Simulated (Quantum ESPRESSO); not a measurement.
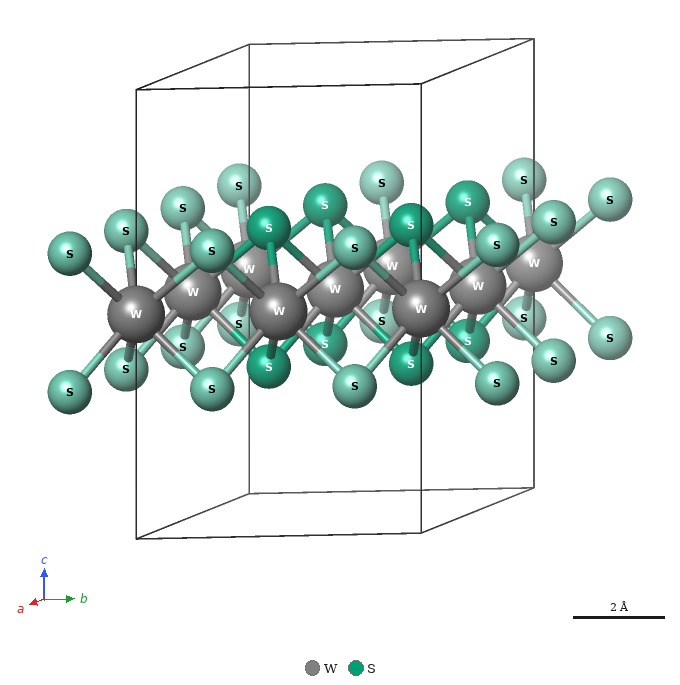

*The structure as given in the input (ball-and-stick view of the 2 × 2 repeat of the cell, with the vacuum cut short, seen slightly off an axis; neighbours outside the cell are drawn fainter).*

# Band-structure run of WS2 (part 1 of 2)

- system: WS2 (P-6m2, 3 atoms in the cell)
- method: Kohn-Sham DFT of a periodic cell, PBEsol, spin-orbit coupling, PseudoDojo 0.4 FR PBEsol standard, no spin polarisation (Quantum ESPRESSO 7.5)

The structure derives from a Materials Project entry.

The input:
```
&CONTROL
  calculation = 'scf'
  prefix = 'pwscf'
  outdir = './tmp'
  pseudo_dir = './pseudo'
  tprnfor = .true.
  tstress = .true.
  disk_io = 'low'
/
&SYSTEM
  ibrav = 0
  celldm(1) = 8
  nat = 3
  ntyp = 2
  ecutwfc = 74
  nbnd = 40
  occupations = 'smearing'
  smearing = 'fd'
  degauss = 0.00367493
  noncolin = .true.
  lspinorb = .true.
/
&ELECTRONS
  conv_thr = 6d-10
  electron_maxstep = 120
  mixing_beta = 0.5
/
ATOMIC_SPECIES
W    183.8400 W.upf
S     32.0600 S.upf
CELL_PARAMETERS alat
  0.7519967530744   0.0000000000000   0.0000000000000
 -0.3759983765372   0.6512482917101   0.0000000000000
  0.0000000000000   0.0000000000000   4.0039937332796
ATOMIC_POSITIONS crystal
W      0.0000000000    0.0000000000    0.0000000000
S      0.3333333333    0.6666666667    0.0920005100
S      0.3333333333    0.6666666667    0.9079994900
K_POINTS automatic
10 10 2 0 0 0
```

File bands.in:
```
&CONTROL
  calculation = 'bands'
  prefix = 'pwscf'
  outdir = './tmp'
  pseudo_dir = './pseudo'
  disk_io = 'low'
  verbosity = 'high'
/
&SYSTEM
  ibrav = 0
  celldm(1) = 8
  nat = 3
  ntyp = 2
  ecutwfc = 74
  nbnd = 40
  occupations = 'smearing'
  smearing = 'fd'
  degauss = 0.00367493
  noncolin = .true.
  lspinorb = .true.
/
&ELECTRONS
  conv_thr = 1d-08
  electron_maxstep = 120
  mixing_beta = 0.5
  diago_full_acc = .true.
  startingwfc = 'random'
/
ATOMIC_SPECIES
W    183.8400 W.upf
S     32.0600 S.upf
CELL_PARAMETERS alat
  0.7519967530744   0.0000000000000   0.0000000000000
 -0.3759983765372   0.6512482917101   0.0000000000000
  0.0000000000000   0.0000000000000   4.0039937332796
ATOMIC_POSITIONS crystal
W      0.0000000000    0.0000000000    0.0000000000
S      0.3333333333    0.6666666667    0.0920005100
S      0.3333333333    0.6666666667    0.9079994900
K_POINTS crystal
60
 0.0000000000  0.0000000000  0.0000000000 1
 0.0555555556  0.0000000000  0.0000000000 1
 0.1111111111  0.0000000000  0.0000000000 1
 0.1666666667  0.0000000000  0.0000000000 1
 0.2222222222  0.0000000000  0.0000000000 1
 0.2777777778  0.0000000000  0.0000000000 1
 0.3333333333  0.0000000000  0.0000000000 1
 0.3888888889  0.0000000000  0.0000000000 1
 0.4444444444  0.0000000000  0.0000000000 1
 0.5000000000  0.0000000000  0.0000000000 1
 0.4666666667  0.0666666667  0.0000000000 1
 0.4333333333  0.1333333333  0.0000000000 1
 0.4000000000  0.2000000000  0.0000000000 1
 0.3666666667  0.2666666667  0.0000000000 1
 0.3333333333  0.3333333333  0.0000000000 1
 0.3030303030  0.3030303030  0.0000000000 1
 0.2727272727  0.2727272727  0.0000000000 1
 0.2424242424  0.2424242424  0.0000000000 1
 0.2121212121  0.2121212121  0.0000000000 1
 0.1818181818  0.1818181818  0.0000000000 1
 0.1515151515  0.1515151515  0.0000000000 1
 0.1212121212  0.1212121212  0.0000000000 1
 0.0909090909  0.0909090909  0.0000000000 1
 0.0606060606  0.0606060606  0.0000000000 1
 0.0303030303  0.0303030303  0.0000000000 1
 0.0000000000  0.0000000000  0.0000000000 1
 0.0000000000  0.0000000000  0.5000000000 1
 0.0500000000  0.0000000000  0.5000000000 1
 0.1000000000  0.0000000000  0.5000000000 1
 0.1500000000  0.0000000000  0.5000000000 1
 0.2000000000  0.0000000000  0.5000000000 1
 0.2500000000  0.0000000000  0.5000000000 1
 0.3000000000  0.0000000000  0.5000000000 1
 0.3500000000  0.0000000000  0.5000000000 1
 0.4000000000  0.0000000000  0.5000000000 1
 0.4500000000  0.0000000000  0.5000000000 1
 0.5000000000  0.0000000000  0.5000000000 1
 0.4722222222  0.0555555556  0.5000000000 1
 0.4444444444  0.1111111111  0.5000000000 1
 0.4166666667  0.1666666667  0.5000000000 1
 0.3888888889  0.2222222222  0.5000000000 1
 0.3611111111  0.2777777778  0.5000000000 1
 0.3333333333  0.3333333333  0.5000000000 1
 0.3076923077  0.3076923077  0.5000000000 1
 0.2820512821  0.2820512821  0.5000000000 1
 0.2564102564  0.2564102564  0.5000000000 1
 0.2307692308  0.2307692308  0.5000000000 1
 0.2051282051  0.2051282051  0.5000000000 1
 0.1794871795  0.1794871795  0.5000000000 1
 0.1538461538  0.1538461538  0.5000000000 1
 0.1282051282  0.1282051282  0.5000000000 1
 0.1025641026  0.1025641026  0.5000000000 1
 0.0769230769  0.0769230769  0.5000000000 1
 0.0512820513  0.0512820513  0.5000000000 1
 0.0256410256  0.0256410256  0.5000000000 1
 0.0000000000  0.0000000000  0.5000000000 1
 0.5000000000  0.0000000000  0.5000000000 1
 0.5000000000  0.0000000000  0.0000000000 1
 0.3333333333  0.3333333333  0.0000000000 1
 0.3333333333  0.3333333333  0.5000000000 1
```

Run on 2 threads of Intel Xeon (Sapphire Rapids), 32 GiB of memory available, shared host.

Launch command:
```bash
OMP_NUM_THREADS=1 mpirun -n 2 pw.x -nk 2 -in pw.in > pw.out
OMP_NUM_THREADS=1 mpirun -n 2 pw.x -nk 2 -in bands.in > bands.out
```

Log:
```
This program is part of the open-source Quantum ESPRESSO suite
     for quantum simulation of materials; please cite
         "P. Giannozzi et al., J. Phys.:Condens. Matter 21 395502 (2009);
         "P. Giannozzi et al., J. Phys.:Condens. Matter 29 465901 (2017);
         "P. Giannozzi et al., J. Chem. Phys. 152 154105 (2020);
          URL
     in publications or presentations arising from this work. More details at

     Message from routine setup:
     using ibrav=0 with symmetry is DISCOURAGED, use correct ibrav instead

     K-points division:     npool     =       2
     Subspace diagonalization in iterative solution of the eigenvalue problem:
     a serial algorithm will be used

     G-vector sticks info
     --------------------
     sticks:   dense  smooth     PW     G-vecs:    dense   smooth      PW
     Sum         745     745    211                86539    86539   13433

     Using Slab Decomposition

     bravais-lattice index     =            0
     lattice parameter (alat)  =       8.0000  a.u.
     unit-cell volume          =    1003.9820 (a.u.)^3
     number of atoms/cell      =            3
     number of atomic types    =            2
     number of electrons       =        26.00
     number of Kohn-Sham states=           40
     kinetic-energy cutoff     =      74.0000  Ry
     charge density cutoff     =     296.0000  Ry
     scf convergence threshold =      6.0E-10
     mixing beta               =       0.5000
     number of iterations used =            8  plain     mixing
     Exchange-correlation= PBESOL
                           (   1   4  10   8   0   0   0)
     Non magnetic calculation with spin-orbit

     celldm(1)=   8.000000  celldm(2)=   0.000000  celldm(3)=   0.000000
     celldm(4)=   0.000000  celldm(5)=   0.000000  celldm(6)=   0.000000

     crystal axes: (cart. coord. in units of alat)
               a(1) = (   0.751997   0.000000   0.000000 )
               a(2) = (  -0.375998   0.651248   0.000000 )
               a(3) = (   0.000000   0.000000   4.003994 )

     reciprocal axes: (cart. coord. in units 2 pi/alat)
               b(1) = (  1.329793  0.767756 -0.000000 )
               b(2) = (  0.000000  1.535513  0.000000 )
               b(3) = (  0.000000 -0.000000  0.249751 )

     PseudoPot. # 1 for W  read from file:
     W.upf
     Pseudo is Norm-conserving + core correction, Zval = 14.0
     Generated using ONCVPSP code by D. R. Hamann
     Using radial grid of 1396 points, 14 beta functions with:
                l(1) =   0
                l(2) =   0
                l(3) =   1
                l(4) =   1
                l(5) =   1
                l(6) =   1
                l(7) =   2
                l(8) =   2
                l(9) =   2
               l(10) =   2
               l(11) =   3
               l(12) =   3
               l(13) =   3
               l(14) =   3

     PseudoPot. # 2 for S  read from file:
     S.upf
     Pseudo is Norm-conserving + core correction, Zval =  6.0
     Generated using ONCVPSP code by D. R. Hamann
     Using radial grid of 1146 points, 10 beta functions with:
                l(1) =   0
                l(2) =   0
                l(3) =   1
                l(4) =   1
                l(5) =   1
                l(6) =   1
                l(7) =   2
                l(8) =   2
                l(9) =   2
               l(10) =   2

     atomic species   valence    mass     pseudopotential
     W                14.00   183.84000     W ( 1.00)
     S                 6.00    32.06000     S ( 1.00)

     12 Sym. Ops. (no inversion) found

   Cartesian axes

     site n.     atom                  positions (alat units)
         1        W      tau(   1) = (   0.0000000   0.0000000   0.0000000  )
         2        S      tau(   2) = (  -0.0000000   0.4341655   0.3683695  )
         3        S      tau(   3) = (  -0.0000000   0.4341655   3.6356243  )

     number of k points=    28  Fermi-Dirac smearing, width (Ry)=  0.0037
                       cart. coord. in units 2pi/alat
        k(    1) = (   0.0000000   0.0000000   0.0000000), wk =   0.0050000
        k(    2) = (   0.0000000   0.0000000  -0.1248753), wk =   0.0050000
        k(    3) = (   0.0000000   0.1535513   0.0000000), wk =   0.0300000
        k(    4) = (   0.0000000   0.1535513  -0.1248753), wk =   0.0300000
        k(    5) = (   0.0000000   0.3071025   0.0000000), wk =   0.0300000
        k(    6) = (   0.0000000   0.3071025  -0.1248753), wk =   0.0300000
        k(    7) = (   0.0000000   0.4606538   0.0000000), wk =   0.0300000
        k(    8) = (   0.0000000   0.4606538  -0.1248753), wk =   0.0300000
        k(    9) = (   0.0000000   0.6142051   0.0000000), wk =   0.0300000
        k(   10) = (   0.0000000   0.6142051  -0.1248753), wk =   0.0300000
        k(   11) = (   0.0000000  -0.7677563   0.0000000), wk =   0.0150000
        k(   12) = (   0.0000000  -0.7677563  -0.1248753), wk =   0.0150000
        k(   13) = (   0.1329793   0.2303269   0.0000000), wk =   0.0300000
        k(   14) = (   0.1329793   0.2303269  -0.1248753), wk =   0.0300000
        k(   15) = (   0.1329793   0.3838782   0.0000000), wk =   0.0600000
        k(   16) = (   0.1329793   0.3838782  -0.1248753), wk =   0.0600000
        k(   17) = (   0.1329793   0.5374294   0.0000000), wk =   0.0600000
        k(   18) = (   0.1329793   0.5374294  -0.1248753), wk =   0.0600000
        k(   19) = (   0.1329793   0.6909807   0.0000000), wk =   0.0600000
        k(   20) = (   0.1329793   0.6909807  -0.1248753), wk =   0.0600000
        k(   21) = (   0.2659586   0.4606538   0.0000000), wk =   0.0300000
        k(   22) = (   0.2659586   0.4606538  -0.1248753), wk =   0.0300000
        k(   23) = (   0.2659586   0.6142051   0.0000000), wk =   0.0600000
        k(   24) = (   0.2659586   0.6142051  -0.1248753), wk =   0.0600000
        k(   25) = (   0.2659586   0.7677563   0.0000000), wk =   0.0300000
        k(   26) = (   0.2659586   0.7677563  -0.1248753), wk =   0.0300000
        k(   27) = (   0.3989379   0.6909807   0.0000000), wk =   0.0300000
        k(   28) = (   0.3989379   0.6909807  -0.1248753), wk =   0.0300000

     Dense  grid:    86539 G-vectors     FFT dimensions: (  36,  36, 180)

     Initial potential from superposition of free atoms

     starting charge      25.9995, renormalised to      26.0000

     negative rho (up, down):  1.735E-05 0.000E+00
     Starting wfcs are   36 randomized atomic wfcs +    4 random wfcs

     Self-consistent Calculation

     iteration #  1     ecut=    74.00 Ry     beta= 0.50
     Davidson diagonalization with overlap
     ethr =  1.00E-02,  avg # of iterations =  6.7

     Threshold (ethr) on eigenvalues was too large:
     Diagonalizing with lowered threshold

     Davidson diagonalization with overlap
     ethr =  2.87E-04,  avg # of iterations =  5.9

     negative rho (up, down):  6.231E-06 0.000E+00

     total energy              =    -196.20220352 Ry
     estimated scf accuracy    <       0.08649014 Ry

     iteration #  2     ecut=    74.00 Ry     beta= 0.50
     Davidson diagonalization with overlap
     ethr =  3.33E-04,  avg # of iterations =  3.0

     negative rho (up, down):  2.315E-06 0.000E+00

     total energy              =    -196.21504347 Ry
     estimated scf accuracy    <       0.00926449 Ry

     iteration #  3     ecut=    74.00 Ry     beta= 0.50
     Davidson diagonalization with overlap
     ethr =  3.56E-05,  avg # of iterations =  7.1

     negative rho (up, down):  1.340E-06 0.000E+00

     total energy              =    -196.21528078 Ry
     estimated scf accuracy    <       0.01238546 Ry

     iteration #  4     ecut=    74.00 Ry     beta= 0.50
     Davidson diagonalization with overlap
     ethr =  3.56E-05,  avg # of iterations =  2.3

     negative rho (up, down):  5.753E-08 0.000E+00

     total energy              =    -196.21726342 Ry
     estimated scf accuracy    <       0.00085275 Ry

     iteration #  5     ecut=    74.00 Ry     beta= 0.50
     Davidson diagonalization with overlap
     ethr =  3.28E-06,  avg # of iterations =  5.3

     total energy              =    -196.21733528 Ry
     estimated scf accuracy    <       0.00003103 Ry

     iteration #  6     ecut=    74.00 Ry     beta= 0.50
     Davidson diagonalization with overlap
     ethr =  1.19E-07,  avg # of iterations =  3.8

     total energy              =    -196.21734774 Ry
     estimated scf accuracy    <       0.00000153 Ry

     iteration #  7     ecut=    74.00 Ry     beta= 0.50
     Davidson diagonalization with overlap
     ethr =  5.87E-09,  avg # of iterations =  3.8

     total energy              =    -196.21734817 Ry
     estimated scf accuracy    <       0.00000016 Ry

     iteration #  8     ecut=    74.00 Ry     beta= 0.50
     Davidson diagonalization with overlap
     ethr =  6.27E-10,  avg # of iterations =  3.6

     total energy              =    -196.21734822 Ry
     estimated scf accuracy    <       0.00000001 Ry

     iteration #  9     ecut=    74.00 Ry     beta= 0.50
     Davidson diagonalization with overlap
     ethr =  5.18E-11,  avg # of iterations =  3.6

     End of self-consistent calculation

          k = 0.0000 0.0000 0.0000 ( 10809 PWs)   bands (ev):

   -73.5231 -73.5231 -44.9274 -44.9274 -35.1805 -35.1805 -35.0297 -35.0297
   -14.5318 -14.5318 -12.8427 -12.8427  -6.1278  -6.1278  -2.8115  -2.8115
    -2.5480  -2.5480  -1.8299  -1.8299  -1.5244  -1.5244  -1.3072  -1.3072
     0.2580   0.2580   3.0438   3.0438   3.1045   3.1045   3.3893   3.3893
     3.4081   3.4081   5.2276   5.2276   5.8173   5.8173   5.8589   5.8589

          k = 0.0000 0.0000-0.1249 ( 10780 PWs)   bands (ev):

   -73.5231 -73.5231 -44.9274 -44.9274 -35.1805 -35.1805 -35.0297 -35.0297
   -14.5318 -14.5318 -12.8427 -12.8427  -6.1278  -6.1278  -2.8115  -2.8115
    -2.5480  -2.5480  -1.8299  -1.8299  -1.5244  -1.5244  -1.3072  -1.3072
     0.2580   0.2580   3.0438   3.0438   3.1045   3.1045   3.3893   3.3893
     3.4081   3.4081   5.2595   5.2595   5.6283   5.6283   6.0299   6.0299

          k = 0.0000 0.1536 0.0000 ( 10789 PWs)   bands (ev):

   -73.5214 -73.5214 -44.9335 -44.9335 -35.1845 -35.1845 -35.0555 -35.0555
   -14.3669 -14.3669 -12.7834 -12.7834  -5.9340  -5.9340  -3.1194  -3.1194
    -2.5092  -2.5092  -2.3845  -2.3845  -1.6677  -1.6677  -1.1324  -1.1324
     0.1573   0.1573   2.8400   2.8400   3.0561   3.0561   3.2099   3.2099
     3.4967   3.4967   5.6723   5.6723   6.0535   6.0535   6.3104   6.3104

          k = 0.0000 0.1536-0.1249 ( 10810 PWs)   bands (ev):
```

Run time: the PBEsol band structure with spin-orbit coupling behind this (3 atoms in its input) took 12 min on 2 MPI ranks of Intel Xeon Platinum 8488C (Sapphire Rapids). The machine was shared with other jobs, which can slow a run.
